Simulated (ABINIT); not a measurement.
# The band structure of BN

BN, hexagonal, space group P6̄m2 (No. 187), a = 2.510 Å and c = 6.690 Å. The plot shows bands computed with PBEsol in ABINIT (a plane-wave cutoff of 980 eV). Dots are the computed points. Zero is the top of the valence band.

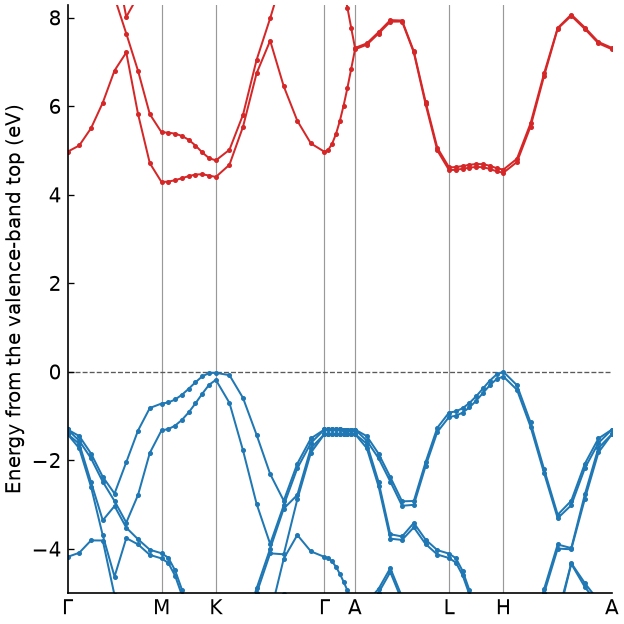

Along this path the valence-band top lies at H and the conduction-band bottom at M. The gap between them is 4.29 eV and indirect; the smallest vertical gap is 4.43 eV, at K. PBEsol as a rule gives too small a gap, so the measured one is probably larger.

| point | highest filled (eV) | lowest empty (eV) | difference (eV) |
| --- | --- | --- | --- |
| Γ | −1.30 | 4.97 | 6.27 |
| M | −0.72 | 4.29 | 5.00 |
| K | −0.02 | 4.40 | 4.43 |
| A | −1.30 | 7.29 | 8.59 |
| L | −0.92 | 4.56 | 5.48 |
| H | 0.00 | 4.50 | 4.50 |

Wall times in the study that this comes from, which may hold more runs than are used here (ABINIT, PBEsol, BN, 4 atoms, cutoff 36 Ha), all on 4 MPI ranks of Intel Xeon Platinum 8375C at 2.90GHz (Ice Lake), shared host:

| run | k-mesh | wall time |
| --- | --- | --- |
| SCF | 9×9×4 | 13 s |
| bands | – | 17 s |

Each time is that of one step. Some steps read the files of earlier runs, which need not all be listed here.
